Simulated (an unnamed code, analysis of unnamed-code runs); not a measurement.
# Charge state 0 of V_C (C site 1) in SiC (F-43m), part 2 of 2

One charge state (0) of a vacancy in SiC (F-43m), run in a cell of 250 host atoms with 1 C taken out.

unnamed code; plane-wave PAW DFT, LDA; relaxation and single points of a defect supercell.

So far: Set-up; Relaxing the atoms, LDA.

### Step 3. Levels and charges at this geometry

Level of this step: plane-wave PAW DFT, LDA; single point of a neutral defect supercell on the structure relaxed with LDA (unnamed code).

This run also reports how far each state near the gap is spread.

q0.point/input.yaml reads:

```yaml
crystal:
  checkpoint: "../q0.relax_smeared.run"
  host: checkpoint
basis:
  ecutwfc: 420
  xc_grid: 2
hamiltonian:
  xc: lda
kpoints:
  mp_grid: { grid: [1, 1, 1] }
scf:
  occupations: { method: fermi_dirac, width: 0.01 }
  max_iter: 100
output:
  forces: true
  eigenvalues: true
  charged_corrections:
    epsilon: 7.01
    static_epsilon: 10.34
    defect_position: [0.45, 0.45, 0.45]
  eigenstates: { localisation: true }
  populations: true
  band_densities: [{ bands: [v1, v1] }, { bands: [c1, c1] }]
  write_density: true
  write_potential: true
  volumetric_format: npy
checkpoint:
  write: "../q0.point.run"
  compress: false
  write_wavefunctions: false
  write_every: 100000
```

Launch:

```bash
> dft run input.yaml --threads 8 --pin off --max-ram 18841MiB --backend cpu --events-out ev --progress --plain --runs-dir out
```

Numbers of over 12 decimals in the logs are rounded to 6 here.

What it wrote:

```text
[...]
Warning: at least one further symmetry operation maps every atom of the structure, as the run holds it, onto an atom to within 1.62e-5 (fractional), and is not used: to satisfy it, and what else the atoms miss by up to 2.00e-5, twice [...]
crystal.checkpoint: the structure is that of <dir>, a `relax` run, at its step 11: its result, under lda at a charge of 0 e; 249 atoms read, 0 with a starting moment; no density is read with it (checkpoint.read); crystal.structure_sha256 for this input is
[...]
Crystal: 249 atoms, lattice volume = 2535.155 Å³
Basis set: ecut = 420 eV, 49757 PW (Γ), exchange–correlation on 216×216×216 points (8 copies of the dense FFT grid, shifted against one another)
Bands: 747, of which v1, the nominal top of the filled ones, is band 498 counted from 1 (497 counted from 0)
Symmetry: 1 space group operations
[...]
k-points: 1
[...]
SCF iter   1: F=—  HF=-106273.738917 eV  |F-HF|=—  |Δ(HF+E_count)|=         —  Δρ=6.90e-3  dr2=1.25e0  ethr=1.77e-3  ⟨swp⟩=5.0  Hψ=3204  notcnv=0  defer=222
[...]
SCF iter   8: F=-106273.335880 eV  HF=-106273.335880 eV  |F-HF|=8.31e-9  |Δ(HF+E_count)|=   1.37e-8  Δρ=6.02e-7  dr2=1.18e-8  ethr=1.00e-11  ⟨swp⟩=20.0  Hψ=6404  notcnv=0
SCF 1 converged in 8 iterations: F = -106273.335880 eV  dr2 = 1.18e-8
[...]
SCF converged after 8 iterations
Free energy (F): -106273.335880 eV
[...]
Internal energy: -106273.335880 eV  (E = F + TS)
E sigma→0 (E₀):  -106273.335880 eV
Fermi energy:    10.931891 eV
[...]
--- Forces (eV/Å), atoms counted from 1 ---
  atom   1  Si    -0.00001797    -0.00000309     0.00011557
  atom   2  C     -0.00006123     0.00000169    -0.00048084
  [... 75 atoms left out ...]
  atom  78  C     -0.00031389     0.00076490    -0.00074842
  [... 7 atoms left out ...]
  atom  86  C      0.00109331    -0.00022967     0.00257304
  [... 37 atoms left out ...]
  atom 124  C     -0.00197595     0.00011235    -0.00306860
  atom 125  Si     0.00247728    -0.00455273     0.00061220
  atom 126  Si    -0.00194449     0.00509442    -0.00025704
  atom 127  C      0.00110284     0.00056230    -0.00240559
  [... 6 atoms left out ...]
  atom 134  Si    -0.00057378    -0.00464132    -0.00011392
  atom 135  C     -0.00134382    -0.00083760     0.00088135
  [... 29 atoms left out ...]
  atom 165  C     -0.00143291    -0.00001603     0.00221061
  [... 8 atoms left out ...]
  atom 174  Si     0.00368452     0.00552504    -0.00167673
  [... 75 atoms left out ...]
  max |Σ_I F_I| component: 3.69e-6 eV/Å
--- Band table (eV) ---
[...]
--- Löwdin populations: 249 sites ---
  site symbol       q [e]
     0     Si      2.9533
     1      C      4.9704
  [... 75 atoms left out ...]
    77      C      4.9654
  [... 7 atoms left out ...]
    85      C      4.9206
  [... 37 atoms left out ...]
   123      C      4.9206
   124     Si      3.2670
   125     Si      3.2671
   126      C      4.9206
  [... 6 atoms left out ...]
   133     Si      3.2671
   134      C      4.9654
  [... 29 atoms left out ...]
   164      C      4.9206
  [... 8 atoms left out ...]
   173     Si      3.2670
  [... 75 atoms left out ...]
  spilling = 0.009575 (of n_electrons = 996.000000)
--- Band densities, each state counted as filled ---
  window                                       electrons  max residual (eV)  cut levels
  bands: [v1, v1]                               2.000000             1.4e-9           0
  bands: [c1, c1]                               2.000000             4.5e-5           0
```

It took 67 s on 8 threads of Arm Neoverse V1, shared host; peak memory 4.5 GiB.

In the SCF lines HF is the Harris–Foulkes energy and dr2 the Hartree energy of the density residual, in eV; the loop may stop once dr2 is under the threshold and the program's other checks hold. Hψ counts applications of the Hamiltonian.

From eigenstates.tsv, first k-point; energies on the run's zero. The participation number counts the atoms that a state is spread over, of 249; bands count from 0.

| spin | band | energy (eV) | occupation | participation | largest share on | share |
| --- | --- | --- | --- | --- | --- | --- |
| both | 492 | 9.057 | 2.00 | 137.6 | C68 | 0.02 |
| both | 493 | 9.058 | 2.00 | 108.6 | C84 | 0.02 |
| both | 494 | 9.450 | 2.00 | 177.9 | C42 | 0.01 |
| both | 495 | 9.450 | 2.00 | 177.9 | C50 | 0.01 |
| both | 496 | 9.457 | 2.00 | 177.3 | C18 | 0.01 |
| both | 497 | 10.668 | 2.00 | 15.2 | Si125 | 0.12 |
| both | 498 | 11.196 | 0.00 | 182.2 | Si125 | 0.02 |
| both | 499 | 11.233 | 0.00 | 161.9 | Si63 | 0.01 |
| both | 500 | 11.249 | 0.00 | 160.5 | Si196 | 0.01 |
| both | 501 | 11.249 | 0.00 | 160.5 | Si198 | 0.01 |
| both | 502 | 11.281 | 0.00 | 189.4 | Si1 | 0.01 |

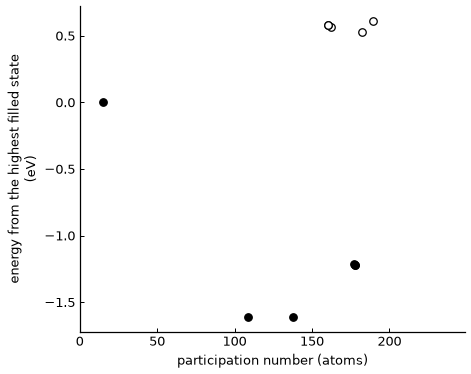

States next to the filling edge at the first k-point: energy against spread. Filled marks are occupied, open marks empty.

Under LDA at the zone centre alone, the highest filled state is spread over 15 of 249 atoms, and the lowest empty one, 0.53 eV above it, is spread over 182 of 249 atoms.

Löwdin populations of the atoms near the centre, and their excess over far atoms of the same element, which can also hold differences between inequivalent host sites (the log counts sites from 0):

```
 atom  distance from the centre (Å)  electrons  excess
Si134                          1.83      3.267   0.314
Si126                          1.83      3.267   0.314
Si174                          1.83      3.267   0.314
Si125                          1.83      3.267   0.314
 C127                          2.93      4.921  -0.050
  C86                          2.93      4.921  -0.050
 C165                          2.93      4.921  -0.050
 C124                          2.93      4.921  -0.050
```

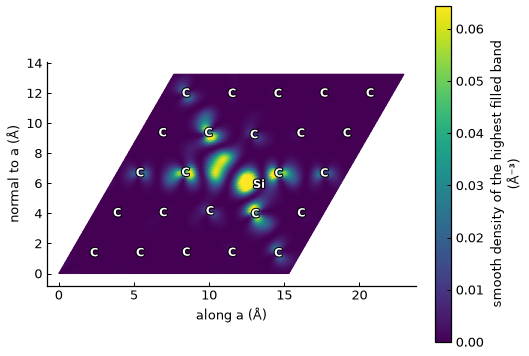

Smooth density of the highest filled band in the ac plane at fractional y = 0.450, through the centre, with atoms of C and Si within 0.45 Å of it.

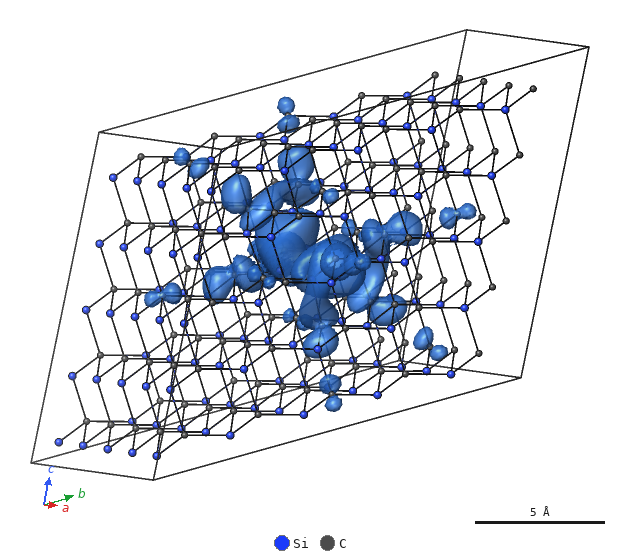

Surface of smooth density of the highest filled band = 0.0085 Å⁻³, which holds about 70 % of the integral of its size.

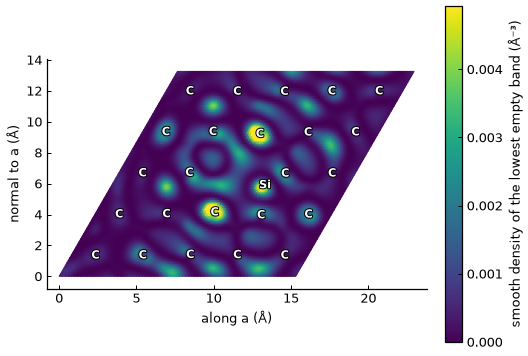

Smooth density of the lowest empty band in the ac plane at fractional y = 0.450, through the centre, with atoms of C and Si within 0.45 Å of it.

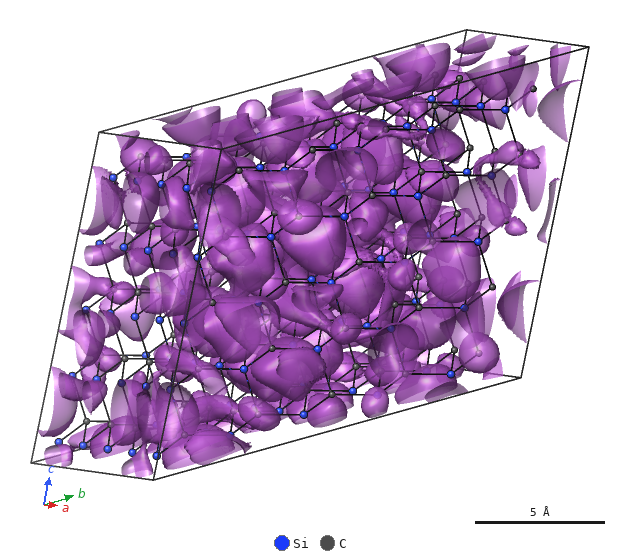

Surface of smooth density of the lowest empty band = 0.0012 Å⁻³, which holds about 70 % of the integral of its size.

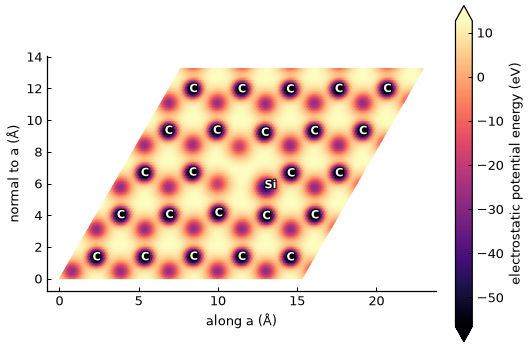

Electrostatic potential energy in the ac plane at fractional y = 0.450, through the centre, with atoms of C and Si within 0.45 Å of it. With pseudopotentials it is smooth inside the atoms' cores, unlike the true potential.

From the caveats of place-levels on the LDA run of this state at the zone centre alone, each cut to its opening words:

- charge 0: its only k-point is the zone centre, where a defect's energies can be off by tenths of an eV or more

### Step 4. Outcome

```json
{
  "charge": "0",
  "total moment": "none, the run has no spin polarisation",
  "energy gained in the first finished relaxation of this state as set up": "8.28 eV, from the randomly displaced start",
  "largest displacement from the ideal sites": "0.21 Å",
  "atoms nearest to the centre": "Si 1.83, Si 1.83, Si 1.83, Si 1.83, C 2.93, C 2.93, C 2.93, C 2.93 Å",
  "highest filled state at the first k-point": "spread over 15 of 249 atoms",
  "lowest empty state at the first k-point": "0.53 eV above it, spread over 182 of 249 atoms"
}
```

What this shows: At charge 0 the cell relaxes by 8.28 eV from its start (a figure that depends in part on that start) in its first finished relaxation; after the last one (LDA) atoms stand up to 0.21 Å from the ideal sites; at the first k-point the highest filled state is spread over 15 of 249 atoms and the lowest empty one lies 0.53 eV above it. place-levels (LDA) holds charge 0 at 0 μB (lowest) and 2 μB (0.25 eV over the lowest), and puts (+1/0) at 1.32 eV above the valence top, with a gap of 1.30 eV. The energy fell by 8.278 eV from the randomly displaced start; against the sites as typed, Si134 ends farthest off, by 0.21 Å, once the mean shift is taken out. Keep in mind: LDA makes the gap too small and tends to spread out bound carriers.

[Logs are printed without paths, hosts, clocks, repeated set-up lines and the standing remarks that a program may print on its own settings, such as how far it seeks lower states.]

[Hosts, paths, dates, database ids (printed as entryN), source tags and the programs' standing remarks are cut or masked in the printed files.]

[A defect's name tells the site on which it was built; relaxed atoms can leave that site.]

[For some hosts the program warned that the k-mesh of the response run may be too coarse for force constants and the static dielectric constant; such warnings are not shown here.]
